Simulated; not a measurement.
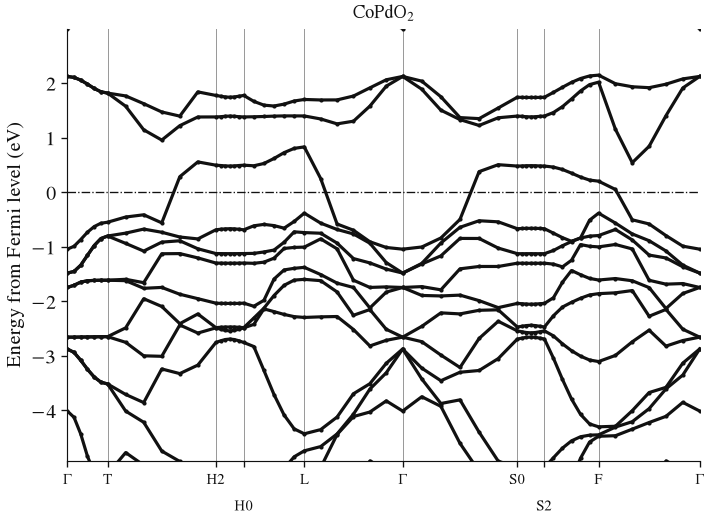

Source: calculation with the program.

Band structure. Energies are counted from the Fermi level. The path runs straight from each named point to the next. The path has few k points, so lines between them are rough.

Q: What lattice type does the k path imply?

A: A rhombohedral lattice: the path Γ–T–H2–H0–L–Γ–S0–S2–F–Γ runs through the special points of its Brillouin zone.

Input of the run:

```
crystal:
  lattice:
    - [1.411468, 2.444733, 0.0]
    - [-1.411468, 2.444733, 0.0]
    - [0.0, -1.629822, 5.91378]
  atoms:
    - { symbol: Pd, position: [0.0, 0.0, 0.0] }
    - { symbol: Co, position: [0.5, 0.5, 0.5] }
    - { symbol: O, position: [0.11215, 0.11215, 0.33645] }
    - { symbol: O, position: [0.88785, 0.88785, 0.66355] }
  symmetry: { tolerance: 0.0003 }
kpoints:
  mp_grid: { grid: [10, 10, 10], shift: [0, 0, 0] }
  band_path:
    path:
      - [0.0, 0.0, 0.0]
      - [0.0, 0.0, 0.5]
      - [0.32067434, -0.32067434, 0.5]
      - [0.32067434, -0.35865131, 0.17932566]
      - [0.5, 0.0, 0.0]
      - [0.0, 0.0, 0.0]
      - [0.33966283, -0.33966283, 0.0]
      - [0.32067434, -0.33966283, 0.33966283]
      - [0.0, -0.5, 0.5]
      - [0.0, 0.0, 0.0]
    npoints: 6
magnetization:
  spin_polarized: false
scf:
  occupations: { method: fermi_dirac }
  lower_state_search: "off"
  max_iter: 200
hamiltonian:
  pseudopotentials: { kind: paw }
  xc: pbe
basis:
  ecutwfc: 420
  fft_grid_basis: typed
output:
  forces: true
  stress: true
  eigenvalues: true
  bader: true
  populations: true
  elf: true
  write_potential: true
  volumetric_format: npy
  dos:
    e_range: [-12, 8]
    de: 0.05
    projected: { site_lists: { Co: [Co], O: [O], Pd: [Pd] } }
checkpoint:
  read: saved_state
```

Q: Metal, semiconductor or insulator?

A: A metal: bands cross the Fermi level along this path.

Q: Which levels at F lie nearest to the Fermi level?

A: At F the nearest levels lie 0.38 eV below and 0.20 eV above the Fermi level.

The run has no spin polarisation, so a magnetic state may lie lower. The cell is at 7 GPa in this functional.

The run behind this (4 atoms in its input) took 22 s of wall time on one thread (processor not recorded). The program was a development build.
